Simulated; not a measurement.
# Relaxation around Ti on the In site in In₂O₃

Ti on the In site in In₂O₃, a crystal with space group R3̄c: charge state −1, in a supercell of 80 atoms. The atoms were relaxed with r²SCAN.

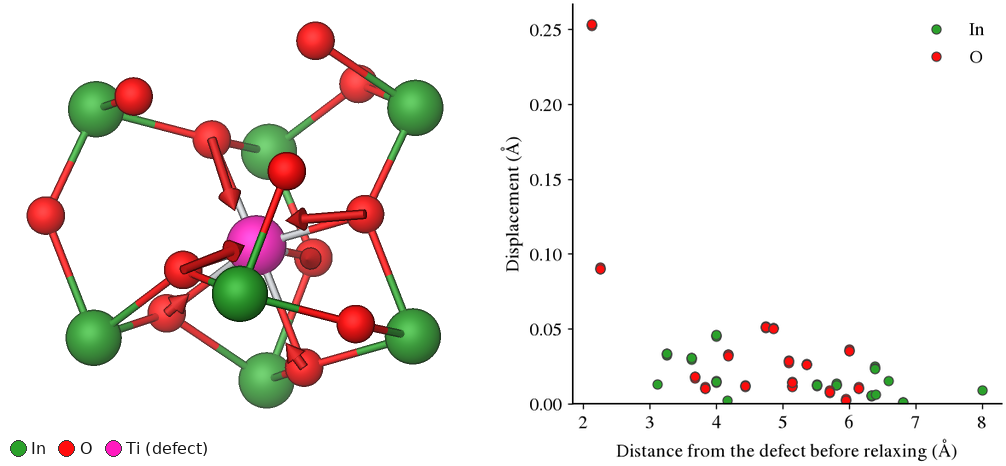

Left: the surroundings of the defect before relaxing, with arrows 6 times as long as the displacements. Right: how far each other atom moves.

The nearest neighbours of the Ti atom are six O. Their distance from it shrinks from 2.19 to 2.02 Å on average. The largest displacement of another atom is 0.25 Å; beyond 5.5 Å, half the shortest distance between a defect and its periodic image, no atom moves by more than 0.04 Å.

The run (relaxation of atoms, r2SCAN, TiIn31O48, 80 atoms, charge -1, k-mesh 1×1×1, cutoff 500 eV) took 4.2 min on 4 threads of Arm Neoverse V2, shared host.
